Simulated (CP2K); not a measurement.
# B3LYP/aug-cc-pVTZ run of PH3 (SMILES P)

Aim: the energy change on altering one bond length of PH3 at B3LYP/aug-cc-pVTZ, from 2 runs. 

The calculation is run with CP2K 2026.2.

2 further runs of the same task are left out: 1 that didn't finish, 1 set aside as unsound or not needed.

**Experimental background.**

NIST CCCBDB quotes, for the gas: dipole moment 0.58 D.

The runs below are set against these values where they give the same quantity.

## Step 1: The molecule

PH3 has 4 atoms, charge 0, and is taken as a singlet. SMILES: `P`. The shape is that of a PBE0-D4/def2-TZVP optimisation.

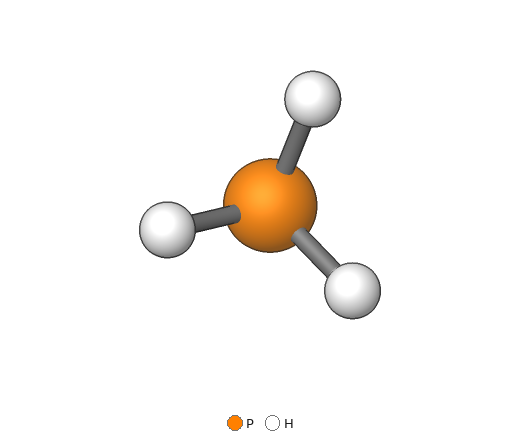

Viewed from a chosen angle; phosphorus orange, hydrogen white.

## Step 2: A single-point energy at B3LYP/aug-cc-pVTZ

The input, run.inp:

```
&GLOBAL
  PROJECT_NAME run
  RUN_TYPE ENERGY
  PRINT_LEVEL MEDIUM
&END GLOBAL
&FORCE_EVAL
  METHOD QUICKSTEP
  &DFT
    BASIS_SET_FILE_NAME ./aug_cc_pvtz.basis
    POTENTIAL_FILE_NAME POTENTIAL
    &QS
      METHOD GAPW
      EPS_DEFAULT 1.0E-10
    &END QS
    &MGRID
      CUTOFF 280
      REL_CUTOFF 50
      NGRIDS 4
    &END MGRID
    &POISSON
      PERIODIC NONE
      POISSON_SOLVER MULTIPOLE
    &END POISSON
    &SCF
      SCF_GUESS ATOMIC
      EPS_SCF 1.0E-07
      MAX_SCF 80
      ADDED_MOS 10
      &DIAGONALIZATION
        ALGORITHM STANDARD
      &END DIAGONALIZATION
      &MIXING
        METHOD DIRECT_P_MIXING
        ALPHA 0.4
      &END MIXING
    &END SCF
    &XC
      &XC_FUNCTIONAL
        &HYB_GGA_XC_B3LYP
        &END HYB_GGA_XC_B3LYP
      &END XC_FUNCTIONAL
      &HF
        FRACTION 0.2
        &SCREENING
          EPS_SCHWARZ 1.0E-10
        &END SCREENING
        &MEMORY
          MAX_MEMORY 1050
        &END MEMORY
      &END HF
    &END XC
    &PRINT
      &MOMENTS
        PERIODIC F
        REFERENCE COM
        MAX_MOMENT 1
      &END MOMENTS
      &MO ON
        ENERGIES T
        OCCUPATION_NUMBERS T
        NDIGITS 6
        &EACH
          QS_SCF 0
        &END EACH
        ADD_LAST NUMERIC
      &END MO
      &LOWDIN ON
      &END LOWDIN
      &HIRSHFELD OFF
      &END HIRSHFELD
      &MO_MOLDEN ON
        NDIGITS 8
      &END MO_MOLDEN
    &END PRINT
  &END DFT
  &SUBSYS
    &CELL
      ABC 10.2 10.3 10.3
      PERIODIC NONE
    &END CELL
    &COORD
      P      0.346000    -0.326500    -0.332800
      H      0.630900    -0.034000     1.027000
      H     -1.005500    -0.663000    -0.057200
      H      0.028700     1.023500    -0.636900
    &END COORD
    &TOPOLOGY
      &CENTER_COORDINATES
      &END CENTER_COORDINATES
    &END TOPOLOGY
    &KIND P
      BASIS_SET aug-cc-pVTZ
      POTENTIAL ALL
      LEBEDEV_GRID 194
      RADIAL_GRID 100
    &END KIND
    &KIND H
      BASIS_SET aug-cc-pVTZ
      POTENTIAL ALL
      LEBEDEV_GRID 194
      RADIAL_GRID 100
    &END KIND
  &END SUBSYS
&END FORCE_EVAL
```

Started as:

```console
$ OMP_NUM_THREADS=1 cp2k.psmp run.inp > run.out
```

What it wrote:

```text
CP2K| version string:                                       CP2K version 2026.2
[...]
 GLOBAL| Method name                                                        CP2K
[...]
 GLOBAL| Run type                                                         ENERGY
[...]
 DFT| Spin restricted Kohn-Sham (RKS) calculation                            RKS
 DFT| Multiplicity                                                             1
[...]
 DFT| Charge                                                                   0
[...]
 FUNCTIONAL| HYB_GGA_XC_B3LYP:
[...]
 QS| Method:                                                                GAPW
[...]
 QS| Density cutoff [a.u.]:                                                140.0
[...]
 QS| Relative density cutoff [a.u.]:                                        25.0
[...]
                             - Atoms:                                          4
[...]
                             - Spherical basis functions:                    119
[...]
 Number of electrons:                                                         18
[...]
     1 P_Mix/Diag. 0.40E+00   12.8     0.98183465      -343.1581052412 -3.43E+02
[...]
    13 DIIS/Diag.  0.70E-07    1.5     0.00000009      -343.1806036249  1.53E-12
  *** SCF run converged in    13 steps ***
[...]
  Overlap energy of the core charge distribution:               0.00000025770792
  Self energy of the core charge distribution:               -151.83916175828861
  Core Hamiltonian energy:                                   -192.22096308634585
  Hartree energy:                                              33.06849444310667
  Exchange-correlation energy:                                 -3.15058487621074
  Hartree-Fock Exchange energy:                                -4.72617651417432
[...]
                     Mulliken Population Analysis
 #  Atom  Element  Kind  Atomic population                           Net charge
       1     P        1         15.073236                             -0.073236
       2     H        2          0.975622                              0.024378
       3     H        2          0.975525                              0.024475
       4     H        2          0.975617                              0.024383
 # Total charge                             18.000000                  0.000000
[...]
  Dipole moment [Debye]
    X= -0.3591290E+00 Y=  0.3383550E+00 Z=  0.3447622E+00  Total=      0.6019291
 ENERGY| Total FORCE_EVAL ( QS ) energy [hartree]           -343.180603624934122
[...]
```

Run time: 32 s. Hardware: 1 thread of Arm Neoverse V2, shared host; peak memory 0.78 GiB.

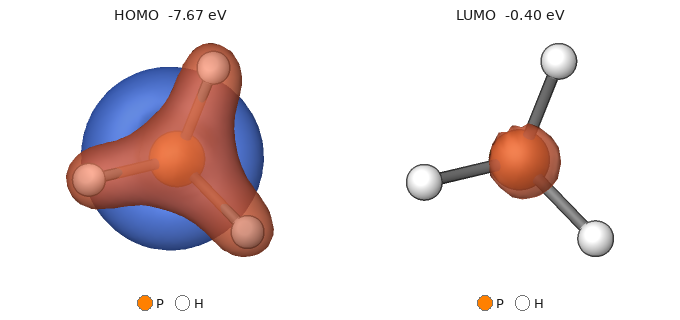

Frontier orbitals of this run, surfaces at ±0.2 Å^-3/2.

## Step 3: The distorted shape, same level

The input, qs.inp:

```
&GLOBAL
  PROJECT qs
  RUN_TYPE ENERGY
  PRINT_LEVEL MEDIUM
&END GLOBAL

&FORCE_EVAL
  METHOD Quickstep
  &DFT
    BASIS_SET_FILE_NAME ./aug_cc_pvtz.basis
    POTENTIAL_FILE_NAME POTENTIAL
    &QS
      METHOD GAPW
      EPS_DEFAULT 1.0E-10
    &END QS
    &MGRID
      CUTOFF 280
      REL_CUTOFF 50
      NGRIDS 4
    &END MGRID
    &POISSON
      PERIODIC NONE
      POISSON_SOLVER MULTIPOLE
    &END POISSON
    &SCF
      SCF_GUESS ATOMIC
      EPS_SCF 1.0E-07
      MAX_SCF 100
      ADDED_MOS 10
      &DIAGONALIZATION
        ALGORITHM STANDARD
      &END DIAGONALIZATION
      &MIXING
        METHOD DIRECT_P_MIXING
        ALPHA 0.4
      &END MIXING
    &END SCF
    &XC
      &XC_FUNCTIONAL
        &HYB_GGA_XC_B3LYP
        &END HYB_GGA_XC_B3LYP
      &END XC_FUNCTIONAL
      &HF
        FRACTION 0.2
        &SCREENING
          EPS_SCHWARZ 1.0E-10
        &END SCREENING
        &MEMORY
          MAX_MEMORY 1050
        &END MEMORY
      &END HF
    &END XC
    &PRINT
      &MOMENTS
        PERIODIC F
        REFERENCE COM
        MAX_MOMENT 1
      &END MOMENTS
      &MO ON
        ENERGIES T
        OCCUPATION_NUMBERS T
        NDIGITS 6
        &EACH
          QS_SCF 0
        &END EACH
        ADD_LAST NUMERIC
      &END MO
      &LOWDIN ON
      &END LOWDIN
      &HIRSHFELD OFF
      &END HIRSHFELD
    &END PRINT
  &END DFT
  &SUBSYS
    &CELL
      ABC 10.2 11 10.4
      PERIODIC NONE
    &END CELL
    &COORD
      UNIT bohr
      P      0.9536465    -1.8925475    -0.3415718
      H      1.4920295    -1.3398026     2.2280778
      H     -1.6003183    -2.5284403     0.1792367
      H      0.0542351     1.9341347    -1.2035666
    &END COORD
    &TOPOLOGY
      &CENTER_COORDINATES
      &END CENTER_COORDINATES
    &END TOPOLOGY
    &KIND P
      BASIS_SET aug-cc-pVTZ
      POTENTIAL ALL
      LEBEDEV_GRID 194
      RADIAL_GRID 100
    &END KIND
    &KIND H
      BASIS_SET aug-cc-pVTZ
      POTENTIAL ALL
      LEBEDEV_GRID 194
      RADIAL_GRID 100
    &END KIND
  &END SUBSYS
&END FORCE_EVAL
```

Started as:

```console
$ OMP_NUM_THREADS=1 cp2k.psmp -i qs.inp -o qs.out
```

What it wrote:

```text
CP2K| version string:                                       CP2K version 2026.2
[...]
 GLOBAL| Method name                                                        CP2K
[...]
 GLOBAL| Run type                                                         ENERGY
[...]
 DFT| Spin restricted Kohn-Sham (RKS) calculation                            RKS
 DFT| Multiplicity                                                             1
[...]
 DFT| Charge                                                                   0
[...]
 FUNCTIONAL| HYB_GGA_XC_B3LYP:
[...]
 QS| Method:                                                                GAPW
[...]
 QS| Density cutoff [a.u.]:                                                140.0
[...]
 QS| Relative density cutoff [a.u.]:                                        25.0
[...]
                             - Atoms:                                          4
[...]
                             - Spherical basis functions:                    119
[...]
 Number of electrons:                                                         18
[...]
     1 P_Mix/Diag. 0.40E+00   12.8     0.98379003      -342.9957100650 -3.43E+02
[...]
    15 DIIS/Diag.  0.27E-07    1.6     0.00000002      -343.1087517051  4.55E-13
  *** SCF run converged in    15 steps ***
[...]
  Overlap energy of the core charge distribution:               0.00000017175520
  Self energy of the core charge distribution:               -151.83916175828861
  Core Hamiltonian energy:                                   -192.44491336636756
  Hartree energy:                                              33.28322172616168
  Exchange-correlation energy:                                 -3.05882276308863
  Hartree-Fock Exchange energy:                                -4.69759916801883
[...]
                     Mulliken Population Analysis
 #  Atom  Element  Kind  Atomic population                           Net charge
       1     P        1         15.020067                             -0.020067
       2     H        2          0.975751                              0.024249
       3     H        2          0.975763                              0.024237
       4     H        2          1.028419                             -0.028419
 # Total charge                             18.000000                 -0.000000
[...]
  Dipole moment [Debye]
    X= -0.1849759E+00 Y= -0.5752224E+00 Z=  0.6119715E+00  Total=      0.8600035
 ENERGY| Total FORCE_EVAL ( QS ) energy [hartree]           -343.108751705089105
[...]
```

It took 37 s on 1 thread of Arm Neoverse V2, shared host; peak memory 0.83 GiB.

## Step 4: Outcome

Level: B3LYP/aug-cc-pVTZ.

```
                                                         quantity          value
                                        first shape: total energy  -343.18060 Eh
                                       first shape: dipole moment         0.60 D
                                         first shape: HOMO energy       -7.67 eV
                                         first shape: LUMO energy       -0.40 eV
                                       first shape: HOMO–LUMO gap        7.27 eV
                                    distorted shape: total energy  -343.10875 Eh
                                   distorted shape: dipole moment         0.86 D
                                     distorted shape: HOMO energy       -7.72 eV
                                     distorted shape: LUMO energy       -2.52 eV
                                   distorted shape: HOMO–LUMO gap        5.20 eV
energy change with the P1–H4 bond stretched from 1.420 to 2.130 Å       1.955 eV
```

What this shows: With the P1–H4 bond stretched from 1.420 to 2.130 Å the energy rises by 1.96 eV (189 kJ/mol). The first shape isn't relaxed at this level, so the change isn't measured from a minimum. The measured dipole moment is 0.58 D (NIST CCCBDB); the computed value is 0.02 D (4 %) too high.
